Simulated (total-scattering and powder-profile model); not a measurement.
# Reading crystallite size from peak widths: Zn₈Au₅

Zn₈Au₅, cubic, space group I4̄3m (No. 217); a = 9.270 Å. The lines were simulated for Cu Kα₁ and Kα₂ radiation with everything equal but the crystallites: large ones, ones of 20 nm and 8 nm, and ones with a microstrain of 0.2 %. The left panel shows the shape that the simulation gives one line, without its neighbours; the right one shows the widths of all lines. All widths are those of the Kα₁ line alone; the Kα₂ line beside it widens the peak that is measured.

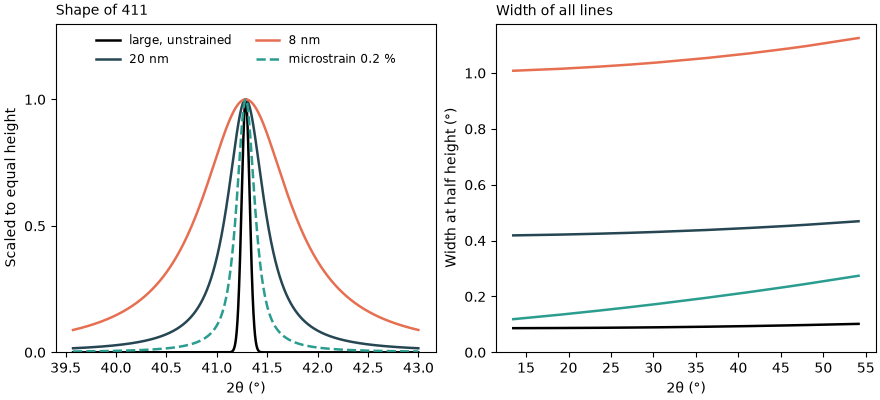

(411) at 41.3° is 0.094° wide for large, unstrained crystallites, which is the instrument's share, and 1.070° for crystallites of 8 nm. Scherrer's formula D = 0.9λ/(β cos θ), with the difference of 0.976° as β, gives 8.7 nm against the 8 nm put in; the two widths don't simply add, since the instrument's part is Gaussian and that of the size Lorentzian. Microstrain, a spread of the lattice constants, broadens lines by 4ε tan θ and so acts most at high angles (0.119° to 0.274° wide over this range at 0.2 %), while the size broadens them by 1/cos θ, nearly evenly at low angles. That difference tells the two apart.
